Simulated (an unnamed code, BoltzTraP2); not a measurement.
# Carriers in CdS (Greenockite)

Aim: where do the bands of CdS (Greenockite) have their extrema, how heavy are electrons and holes, and what Seebeck coefficient follows?

Method: DFT PBE, scalar-relativistic, plane waves, PAW, in the unnamed code.

The database entry behind the starting cell differs from later determinations by our own check (about 0.35 % long), so it need not match the best structure at ambient conditions.

## (1) The structure

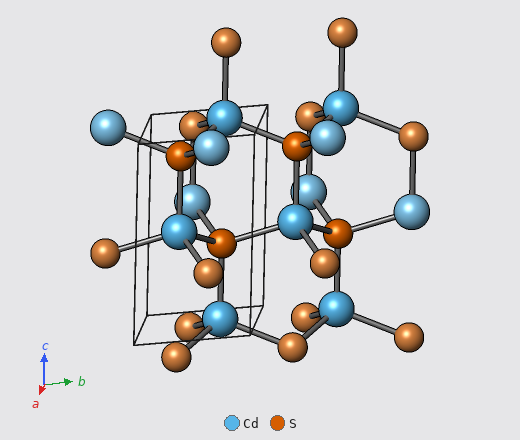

The cell as given, slightly off an axis (cadmium blue, sulfur orange). 1×2×1 cells are drawn. Some periodic images of atoms are drawn too.

## (2) A first look on a coarse mesh

A coarse mesh with broad smearing shows cheaply whether there is a gap and how far the cell is from rest. The later settings follow from it.

Input file input.yaml:

```yaml
crystal:
  lattice:
    - [4.15, 0.0, 0.0]
    - [-2.075, 3.594005, 0.0]
    - [0.0, 0.0, 6.737]
  atoms:
    - { symbol: Cd, position: [0.333333, 0.666667, 0.0] }
    - { symbol: Cd, position: [0.666667, 0.333333, 0.5] }
    - { symbol: S, position: [0.333333, 0.666667, 0.375] }
    - { symbol: S, position: [0.666667, 0.333333, 0.875] }
kpoints:
  mp_grid: { grid: [6, 6, 4] }
hamiltonian:
  xc: pbe
scf:
  occupations: { method: gaussian, width: 0.05 }
output:
  forces: true
  stress: true
  eigenvalues: true
```

Command:

```
dft run input.yaml --threads 2 --pin off --max-ram 5120MiB --backend cpu --events-out ev --progress --plain --runs-dir out
```

Numbers of over 12 decimals in the logs are rounded to 6 here.

Log:

```text
Warning: the atoms were moved onto the symmetric positions of the space group found under crystal.symmetry.tolerance 1.0e-5 (fractional; no operation is sought that the atoms, as they stand in a round, miss by more than twice it, and no atom is moved by as much as it), and the run uses the moved positions. Before a round's move an operation carried an atom to 4.15e-6 Å from where it should land, the largest such dist [...]
Engine: dft, x86_64-unknown-linux-gnu
Pseudopotentials: kind: paw
Pseudopotential: Cd, paw, valence charge 20, recommended cutoff 420 eV (normal), Cd.paw
Pseudopotential: S, paw, valence charge 6, recommended cutoff 420 eV (normal), S.paw
Functional definition: PBE
  parameter kappa = 0.804
  parameter beta = 0.066725
  exchange = pbe_x(kappa = kappa, mu = beta*pi^2/3)
  correlation = pbe_c(beta = beta)
Crystal: 4 atoms, lattice volume = 100.483 Å³
Basis set: ecut = 420 eV, 1973 PW (Γ), exchange–correlation on 60×60×96 points (8 copies of the dense FFT grid, shifted against one another)
Bands: 32, of which v1, the nominal top of the filled ones, is band 26 counted from 1 (25 counted from 0)
Symmetry: 12 space group operations
Space group: P63mc (ITA 186), of the structure as read, at distance tolerance 4.6e-5 Å
k-points: 21 of 144 (time reversal used)
Non-local potential: Cd, projectors of the file, l = 0: 3, l = 1: 2, l = 2: 2, l = 3: 1
Non-local potential: S, projectors of the file, l = 0: 2, l = 1: 2, l = 2: 2
PAW form: soft (Blöchl's): semilocal exchange-correlation on the pseudo side does not see the compensation charge
PAW one-centre angular grid: Cd, 590 points (default); XC on 64 Gauss nodes
PAW one-centre angular grid: S, 110 points (default); XC on 64 Gauss nodes
Initial density: superposition of atomic densities (neutral atoms: chi_scale 0, normalization atom), corrected by the library's trained network
Initial wavefunctions: pseudopotential atomic-orbital guess
Functional: x = pbe(κ = 0.804, μ = 0.219515), c = pbe(β = 0.066725)
SCF iter   1: F=—  HF=-18315.634573 eV  |F-HF|=—  |Δ(HF+E_count)|=         —  Δρ=5.99e-4  dr2=4.13e-4  ethr=1.77e-3  ⟨swp⟩=6.2  Hψ=2674  notcnv=0
preconditioner: auto → Resta (q_TF=auto, 2.445 Å⁻¹)  ε∞=4.7  [insulator: Δε(μ)=1.190 eV  Ē_g=11.628 eV  σ=0.050 eV  W_gap=1.00  n_scr=22 (ndim 8)  ℏωp=22.2 eV  f_vac=0.131  D(μ)=0.00/eV (n_scr^D=0)  ε∞_Penn≈4.7]
SCF iter   2: F=—  HF=-18315.636134 eV  |F-HF|=—  |Δ(HF+E_count)|=   1.56e-3  Δρ=3.01e-4  dr2=1.08e-4  ethr=7.93e-7  ⟨swp⟩=2.8  Hψ=1415  notcnv=0
SCF iter   3: F=—  HF=-18315.636202 eV  |F-HF|=—  |Δ(HF+E_count)|=   6.71e-5  Δρ=1.12e-4  dr2=1.05e-5  ethr=2.08e-7  ⟨swp⟩=2.0  Hψ=1009  notcnv=0
automatic band count: iteration 3 solves 31 bands in place of 32: the levels show a gap, and the empty bands left out lie too high to hold charge; the band table lists the bands solved (type scf.n_extra_bands for more)
SCF iter   4: F=—  HF=-18315.636317 eV  |F-HF|=—  |Δ(HF+E_count)|=   1.16e-4  Δρ=4.12e-5  dr2=1.61e-6  ethr=2.02e-8  ⟨swp⟩=2.0  Hψ=1014  notcnv=0
SCF iter   5: F=—  HF=-18315.636321 eV  |F-HF|=—  |Δ(HF+E_count)|=   3.42e-6  Δρ=9.39e-6  dr2=1.05e-7  ethr=3.10e-9  ⟨swp⟩=2.0  Hψ=1014  notcnv=0
SCF iter   6: F=-18315.636321 eV  HF=-18315.636321 eV  |F-HF|=6.10e-9  |Δ(HF+E_count)|=   1.75e-7  Δρ=2.82e-6  dr2=1.08e-8  ethr=1.92e-10  ⟨swp⟩=6.5  Hψ=2670  notcnv=0
SCF 1 converged in 6 iterations: F = -18315.636321 eV  dr2 = 1.08e-8
  greatest PAW one-centre occupation: 1.000 electrons in one spin orbital (limit 2), on the Cd atom at site 0 (counted from 0), in its partial waves of l = 0
SCF converged after 6 iterations
Free energy (F): -18315.636321 eV
Harris-Foulkes:  -18315.636321 eV  (|F-HF|=6.10e-9)
Internal energy: -18315.636321 eV  (E = F + TS)
E sigma→0 (E₀):  -18315.636321 eV
Fermi energy:    7.331049 eV
--- Per-component energies (eV) ---
  E_band       = -1020.648676
  E_kinetic    = 1223.489558
  E_local      = -8071.810008  (includes V_loc(G=0)·N_el)
  E_nonlocal   = 124.357400
  E_hartree    = 3706.049197
  E_xc         = -547.682632
  E_vxc        = -618.079091  (∫ρ·V_xc dr)
  E_paw        = -9367.647426  (= ΣΔE_a)
  E_vpaw       = -1090.710258  (= ΣTr[D̂ρ^β])
  E_aug_tail   = 0.000032  (compensation charges beyond the density's cutoff)
  E_ewald      = -5382.392441
  E_smearing   = -0.000000  (= −TS)
  E_closure    = -0.000000  (closes the sum)
  Σ components = -18315.636321   (vs F -18315.636321, Δ=0.00e0)
--- Forces (eV/Å), atoms counted from 1 ---
  atom   1  Cd     0.00000000    -0.00000000    -0.06715569
  atom   2  Cd    -0.00000000     0.00000000    -0.06715569
  atom   3  S      0.00000000    -0.00000000     0.06715554
  atom   4  S      0.00000000     0.00000000     0.06715554
  max |Σ_I F_I| component: 2.93e-7 eV/Å
--- Stress (GPa, compression-positive) ---
        1.867667       0.000000       0.000000
       -0.000000       1.867667       0.000000
        0.000000       0.000000       2.490295
  P = ⅓ Tr σ = 2.0752 GPa (20.752 kbar)
--- Band table (eV; the first three rows and the last of 21) ---
  k-point 0: bands = [... 22 lower, 5.9772, 6.6896, 6.7325, 6.7325, 7.9281, 9.5230, 13.1917, 13.1917, ... 1 higher]
  k-point 1: bands = [... 22 lower, 6.0815, 6.0815, 6.6150, 6.6150, 8.8124, 9.5958, 13.0355, 13.2613, ... 1 higher]
  k-point 2: bands = [... 22 lower, 6.3416, 6.3416, 6.3416, 6.3416, 9.5733, 9.5733, 12.9041, 12.9041, ... 1 higher]
  k-point 20: bands = [... 22 lower, 4.3589, 4.3589, 5.6308, 5.6308, 11.1202, 11.1202, 12.8230, 12.8230, ... 1 higher]
```

It took 1.7 s on 2 threads of Intel Xeon Platinum 8488C (Sapphire Rapids), shared host; peak memory 0.37 GiB; 3.3 s of CPU time.

This step gave:

```yaml
free_energy: -18315.6363 eV
pressure: 2.075 GPa
energy_per_atom: -4578.9091 eV
volume_per_atom: 25.12 Å³
vbm_k: 0, 0, 0
cbm_k: 0, 0, 0
gap_on_the_ground_state_mesh: 1.196 eV
direct_gap_on_the_ground_state_mesh: 1.196 eV
```

Force by atom:

| atom | x (eV/Å) | y (eV/Å) | z (eV/Å) | size |
| --- | --- | --- | --- | --- |
| Cd1 | 0.0000 | 0.0000 | -0.0672 | 0.0672 |
| Cd2 | 0.0000 | 0.0000 | -0.0672 | 0.0672 |
| S3 | 0.0000 | 0.0000 | 0.0672 | 0.0672 |
| S4 | 0.0000 | 0.0000 | 0.0672 | 0.0672 |

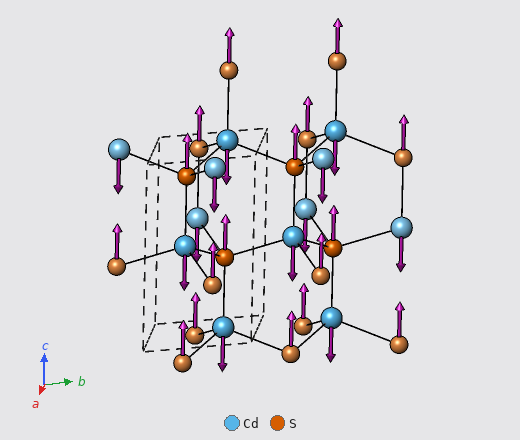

Force as arrows, the longest 0.0672 eV/Å. 1×2×1 cells are drawn. Some periodic images of atoms are drawn too.

The cell starts compressed (2.1 GPa), and the mesh shows a gap of 1.20 eV.

## (3) The cell as tabulated

The cell keeps its given size, so that the results do not carry the functional's error in volume. The ions relax in it.

input.yaml, the sections that differ from step 2:

```yaml
kpoints:
  mp_grid: { grid: [9, 9, 4] }
scf:
  occupations: { method: gaussian, width: 0.02 }
output:
  forces: true
  stress: true
  eigenvalues: true
  populations: true
relax:
  adjacent_minimum: "off"
  f_tol: 0.001
  max_steps: 60
# crystal, hamiltonian: as in step 2
```

Log:

```text
[...]
Warning: output.stress: scf.convergence.dr2_threshold = 1e-9 eV (the default of a walk held to its f_tol) is looser than the 4e-10 eV advised for a printed stress (1e-10 eV for each atom of the cell: 4). What an SCF threshold leaves in a stress goes as its square root, and in the free energy as the threshold itself, and one threshold admits the most on a small cell: [figures from the program's tests cut] Every solve  [...]
[...]
Crystal: 4 atoms, lattice volume = 100.483 Å³
Basis set: ecut = 420 eV, 1973 PW (Γ), exchange–correlation on 60×60×96 points (8 copies of the dense FFT grid, shifted against one another)
Bands: 32, of which v1, the nominal top of the filled ones, is band 26 counted from 1 (25 counted from 0)
Symmetry: 12 space group operations
[...]
k-points: 36 of 324 (time reversal used)
[...]
SCF iter   1: F=—  HF=-18315.636735 eV  |F-HF|=—  |Δ(HF+E_count)|=         —  Δρ=6.21e-4  dr2=4.78e-4  ethr=1.77e-3  ⟨swp⟩=6.2  Hψ=4757  notcnv=0
[...]
SCF iter   6: F=-18315.638454 eV  HF=-18315.638454 eV  |F-HF|=1.39e-8  |Δ(HF+E_count)|=   1.99e-7  Δρ=3.61e-6  dr2=1.93e-8  ethr=1.92e-10  ⟨swp⟩=7.0  Hψ=4906  notcnv=0
SCF 1 converged in 6 iterations: F = -18315.638454 eV  dr2 = 1.93e-8
[...]
relax step   1: F+E_penalty+E_count = -18315.63845443 eV  Δ(F+E_penalty+E_count) = +0.000e0 eV  max|allowed force component| = 6.812e-2 eV/Å  Δτ_max = 0.0000 Å  (6 SCF iters, dr2 threshold 1.00e-7 eV, accepted)
[...]
iter 1 solved again at ethr=1.02e-7 eV; its pass at ethr=3.10e-3 eV (dr2=5.30e-5 eV) is discarded
[...]
SCF iter   4: F=-18315.639247 eV  HF=-18315.639247 eV  |F-HF|=3.31e-8  |Δ(HF+E_count)|=   1.91e-7  Δρ=5.66e-6  dr2=4.18e-8  ethr=5.58e-10  ⟨swp⟩=8.9  Hψ=4656  notcnv=0
SCF 2 converged in 4 iterations: F = -18315.639247 eV  dr2 = 4.18e-8
relax step   2: F+E_penalty+E_count = -18315.63924678 eV  Δ(F+E_penalty+E_count) = -7.924e-4 eV  max|allowed force component| = 2.694e-2 eV/Å  Δτ_max = 0.0042 Å  (4 SCF iters, dr2 threshold 2.90e-7 eV, accepted)
SCF iter   1: F=—  HF=-18315.639345 eV  |F-HF|=—  |Δ(HF+E_count)|=         —  Δρ=2.13e-4  dr2=2.70e-5  ethr=5.17e-7  ⟨swp⟩=3.0  Hψ=2661  notcnv=0  defer=61
[...]
SCF iter   4: F=-18315.639399 eV  HF=-18315.639399 eV  |F-HF|=1.92e-8  |Δ(HF+E_count)|=   1.31e-7  Δρ=4.17e-6  dr2=1.93e-8  ethr=8.73e-11  ⟨swp⟩=8.9  Hψ=4470  notcnv=0
SCF 3 converged in 4 iterations: F = -18315.639399 eV  dr2 = 1.93e-8
relax step   3: F+E_penalty+E_count = -18315.63939871 eV  Δ(F+E_penalty+E_count) = -1.519e-4 eV  max|allowed force component| = 6.318e-4 eV/Å  Δτ_max = 0.0028 Å  (4 SCF iters, dr2 threshold 4.54e-8 eV, accepted)
[...]
SCF iter   4: F=-18315.639399 eV  HF=-18315.639399 eV  |F-HF|=2.15e-10  |Δ(HF+E_count)|=   1.16e-9  Δρ=7.37e-7  dr2=2.03e-10  ethr=1.92e-12  ⟨swp⟩=4.0  Hψ=3728  notcnv=0
SCF 4 converged in 4 iterations: F = -18315.639399 eV  dr2 = 2.03e-10
relax step   4: F+E_penalty+E_count = -18315.63939872 eV  Δ(F+E_penalty+E_count) = -3.845e-9 eV  max|allowed force component| = 6.318e-4 eV/Å  Δτ_max = 0.0000 Å  (4 SCF iters, accepted)
SCF converged after 4 iterations
Free energy (F): -18315.639399 eV
[...]
Internal energy: -18315.639399 eV  (E = F + TS)
E sigma→0 (E₀):  -18315.639399 eV
Fermi energy:    7.329183 eV
[...]
--- Forces (eV/Å), atoms counted from 1 ---
  atom   1  Cd     0.00000000    -0.00000000    -0.00062908
  atom   2  Cd    -0.00000000     0.00000000    -0.00062908
  atom   3  S      0.00000000    -0.00000000     0.00063449
  atom   4  S      0.00000000     0.00000000     0.00063449
  max |Σ_I F_I| component: 1.08e-5 eV/Å
--- Stress (GPa, compression-positive) ---
        2.026000       0.000000       0.000000
       -0.000000       2.026000      -0.000000
        0.000000       0.000000       2.152939
  P = ⅓ Tr σ = 2.0683 GPa (20.683 kbar)
--- Band table (eV; the first three rows and the last of 36) ---
  k-point 0: bands = [... 22 lower, 5.9852, 6.6920, 6.7289, 6.7289, 7.9292, 9.5010, 13.1894, 13.1894, ... 2 higher]
  k-point 1: bands = [... 22 lower, 6.0881, 6.0881, 6.6134, 6.6134, 8.8104, 9.5770, 13.0252, 13.2574, ... 2 higher]
  k-point 2: bands = [... 22 lower, 6.3444, 6.3444, 6.3444, 6.3444, 9.5640, 9.5640, 12.8910, 12.8910, ... 2 higher]
  k-point 35: bands = [... 22 lower, 4.3443, 4.3443, 5.6404, 5.6404, 11.1229, 11.1229, 12.8436, 12.8436, ... 2 higher]
--- Relaxed structure (4 steps of the walk, 4 accepted, 0 SCFs on fresh bases) ---
  F+E_penalty+E_count = -18315.63939872 eV   max|allowed force component| = 6.318e-4 eV/Å
  atoms:
    - { symbol: Cd, position: [0.333333, 0.666667, -0.00103017] }
    - { symbol: Cd, position: [0.666667, 0.333333, 0.498970] }
    - { symbol: S, position: [0.333333, 0.666667, 0.376030] }
    - { symbol: S, position: [0.666667, 0.333333, 0.876030] }
--- Löwdin populations: 4 sites ---
  site symbol       q [e]
     0     Cd     18.7277
     1     Cd     18.7277
     2      S      7.0803
     3      S      7.0803
  spilling = 0.007387 (of n_electrons = 52.000000)
```

Elapsed: 11 s, on 2 threads; peak memory 0.46 GiB; 21 s of CPU time.

The steps of the relaxation:

| step | energy less that of the first step (eV) | largest force component (eV/Å) |
| --- | --- | --- |
| 1 | 0.0000 | 0.0681 |
| 2 | -0.0008 | 0.0269 |
| 3 | -0.0009 | 0.0006 |
| 4 | -0.0009 | 0.0006 |

The run keeps the 12 symmetry operations that it works with, so distortions that break them were not tested.

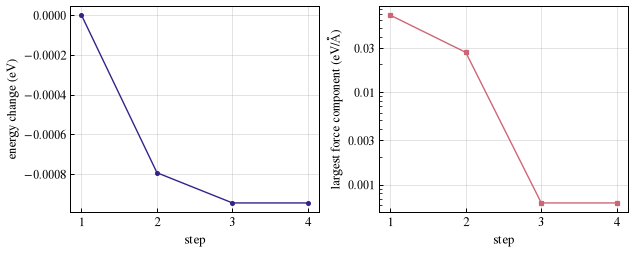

Energy and largest force along the relaxation.

Final coordinates:

```cif
data_structure
_symmetry_space_group_name_H-M 'P 1'
_symmetry_Int_Tables_number 1
_cell_length_a 4.1500
_cell_length_b 4.1500
_cell_length_c 6.7370
_cell_angle_alpha 90.000
_cell_angle_beta 90.000
_cell_angle_gamma 120.000
_cell_volume 100.48
loop_
_atom_site_label
_atom_site_type_symbol
_atom_site_fract_x
_atom_site_fract_y
_atom_site_fract_z
_atom_site_occupancy
Cd1 Cd 0.33333 0.66667 0.99897 1
Cd2 Cd 0.66667 0.33333 0.49897 1
S3 S 0.33333 0.66667 0.37603 1
S4 S 0.66667 0.33333 0.87603 1
```

This step gave:

```yaml
free_energy: -18315.6394 eV
pressure: 2.068 GPa
energy_per_atom: -4578.9098 eV
gap_on_the_ground_state_mesh: 1.200 eV
direct_gap_on_the_ground_state_mesh: 1.200 eV
```

The relaxation ends 0.2 meV an atom lower, with a largest force component of 6.3e-4 eV/Å.

## (4) Band mesh and path

Transport needs the bands over the whole zone. They are solved at fixed density on 18×18×10 points, with empty bands.

Input file input.yaml:

```yaml
crystal:
  lattice:
    - [4.1499997542, 0.0, 0.0]
    - [-2.0749998771, 3.5940052129, 0.0]
    - [0.0, 0.0, 6.737]
  atoms:
    - { symbol: Cd, position: [0.3333333333, 0.6666666667, -0.0010301667] }
    - { symbol: Cd, position: [0.6666666667, 0.3333333333, 0.4989698333] }
    - { symbol: S, position: [0.3333333333, 0.6666666667, 0.3760301667] }
    - { symbol: S, position: [0.6666666667, 0.3333333333, 0.8760301667] }
kpoints:
  mp_grid: { grid: [9, 9, 4] }
  band_path:
    path:
      - [[0.0, 0.0, 0.0], [0.5, 0.0, 0.0], [0.33333333, 0.33333333, 0.0], [0.0, 0.0, 0.0], [0.0, 0.0, 0.5], [0.5, 0.0, 0.5], [0.33333333, 0.33333333, 0.5], [0.0, 0.0, 0.5]]
      - [[0.5, 0.0, 0.5], [0.5, 0.0, 0.0]]
      - [[0.33333333, 0.33333333, 0.5], [0.33333333, 0.33333333, 0.0]]
    npoints: 8
hamiltonian:
  xc: pbe
scf:
  occupations: { method: gaussian, width: 0.01 }
  n_extra_bands: 10
output:
  eigenvalues: true
  boltztrap: { nscf_kmesh: [18, 18, 10] }
checkpoint:
  read: start.run
  write: ck
  compress: false
  write_wavefunctions: false
  write_every: 100000
```

Log:

```text
Warning: checkpoint.read: basis.xc_grid differs: saved 2, current 1 (points along each axis for each point of the dense box; where the key is left out runs that use forces, runs that use the stress, dielectric runs by a finite field, finite-displacement phonons, runs of phonons.displacement_patterns under a GGA or a meta-GGA, phonons by method: dfpt, dielectric runs by the response, runs on support functions, runs on [...]
[...]
Crystal: 4 atoms, lattice volume = 100.483 Å³
Basis set: ecut = 420 eV, 1973 PW (Γ)
Bands: 36, of which v1, the nominal top of the filled ones, is band 26 counted from 1 (25 counted from 0)
Symmetry: 12 space group operations
[...]
k-points: 36 of 324 (time reversal used)
[...]
SCF iter   1: F=—  HF=-18315.639445 eV  |F-HF|=—  |Δ(HF+E_count)|=         —  Δρ=2.10e-6  dr2=1.39e-9  ethr=1.55e-7  ⟨swp⟩=3.1  Hψ=9148  notcnv=0
eigensolver tolerance schedule: the retry pair's looser diagonalisation over-reported the residual by 57866.47 of it (diagonalisation noise at an unbounded share of the residual, at the tolerance the schedule requests for it); recorded, not acted on — ethr = c·dr2/N_el stays at c = 1.0e-1
[...]
SCF iter   2: F=-18315.639445 eV  HF=-18315.639445 eV  |F-HF|=5.35e-10  |Δ(HF+E_count)|=   5.30e-8  Δρ=1.18e-6  dr2=5.06e-10  ethr=2.68e-12  ⟨swp⟩=4.7  Hψ=3777  notcnv=0
SCF 1 converged in 2 iterations: F = -18315.639445 eV  dr2 = 5.06e-10
[...]
NSCF: frozen V_eff on 75 k-points
[...]
SCF converged after 2 iterations
Free energy (F): -18315.639445 eV
[...]
Internal energy: -18315.639445 eV  (E = F + TS)
E sigma→0 (E₀):  -18315.639445 eV
Fermi energy:    7.329104 eV
[...]
--- Band table (eV; the first three rows and the last of 36) ---
  k-point 0: bands = [... 22 lower, 5.9852, 6.6920, 6.7289, 6.7289, 7.9292, 9.5010, 13.1894, 13.1894, ... 6 higher]
  k-point 1: bands = [... 22 lower, 6.0881, 6.0881, 6.6134, 6.6134, 8.8104, 9.5770, 13.0252, 13.2574, ... 6 higher]
  k-point 2: bands = [... 22 lower, 6.3444, 6.3444, 6.3444, 6.3444, 9.5640, 9.5640, 12.8910, 12.8910, ... 6 higher]
  k-point 35: bands = [... 22 lower, 4.3443, 4.3443, 5.6403, 5.6403, 11.1229, 11.1229, 12.8436, 12.8436, ... 6 higher]
```

It took 23 s on 2 threads; peak memory 0.64 GiB; 45 s of CPU time.

Numbers from this step:

| Property | Result |
| --- | --- |
| energy per atom | -4578.9099 eV |

The electronic bands at the labelled points (eV, zero at the Fermi level of the run; v1 is the highest filled band, c1 the lowest empty one):

| point | v4 | v3 | v2 | v1 | c1 | c2 | c3 | c4 |
| --- | --- | --- | --- | --- | --- | --- | --- | --- |
| Γ | -1.34 | -0.64 | -0.60 | -0.60 | 0.60 | 2.17 | 5.86 | 5.86 |
| M | -3.19 | -2.44 | -1.86 | -1.34 | 3.10 | 3.28 | 4.52 | 5.78 |
| K | -3.64 | -2.41 | -2.41 | -2.21 | 4.09 | 4.47 | 4.47 | 6.55 |
| Γ | -1.34 | -0.64 | -0.60 | -0.60 | 0.60 | 2.17 | 5.86 | 5.86 |
| A | -0.98 | -0.98 | -0.98 | -0.98 | 2.23 | 2.23 | 5.56 | 5.56 |
| L | -1.92 | -1.92 | -1.89 | -1.89 | 2.89 | 2.89 | 4.77 | 4.77 |
| H | -2.98 | -2.98 | -1.69 | -1.69 | 3.79 | 3.79 | 5.51 | 5.51 |
| A | -0.98 | -0.98 | -0.98 | -0.98 | 2.23 | 2.23 | 5.56 | 5.56 |
| jump to L | -1.92 | -1.92 | -1.89 | -1.89 | 2.89 | 2.89 | 4.77 | 4.77 |
| M | -3.19 | -2.44 | -1.86 | -1.34 | 3.10 | 3.28 | 4.52 | 5.78 |
| jump to H | -2.98 | -2.98 | -1.69 | -1.69 | 3.79 | 3.79 | 5.51 | 5.51 |
| K | -3.64 | -2.41 | -2.41 | -2.21 | 4.09 | 4.47 | 4.47 | 6.55 |

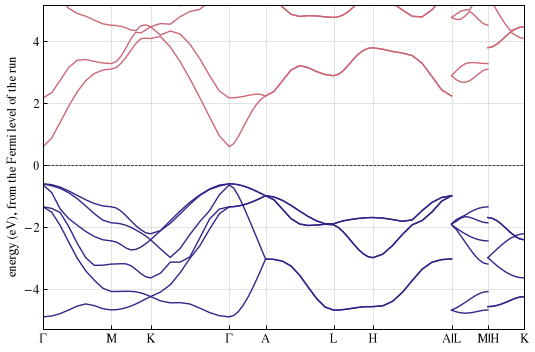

Electronic bands along the path; lines of filled and empty bands in two colours.

The path shows a direct gap of 1.20 eV (valence top at Γ, conduction bottom at Γ).

(Part 1 of 3 ends here.)

[Launcher and loader lines and one remark on files are left out of these logs.]

[Logs are printed without paths, hosts, clocks, repeated set-up lines and the standing remarks that a program may print on its own settings, such as how far it seeks lower states.]

[Hosts, paths, dates, database ids (printed as entryN), source tags and the programs' standing remarks are cut or masked in the printed files.]
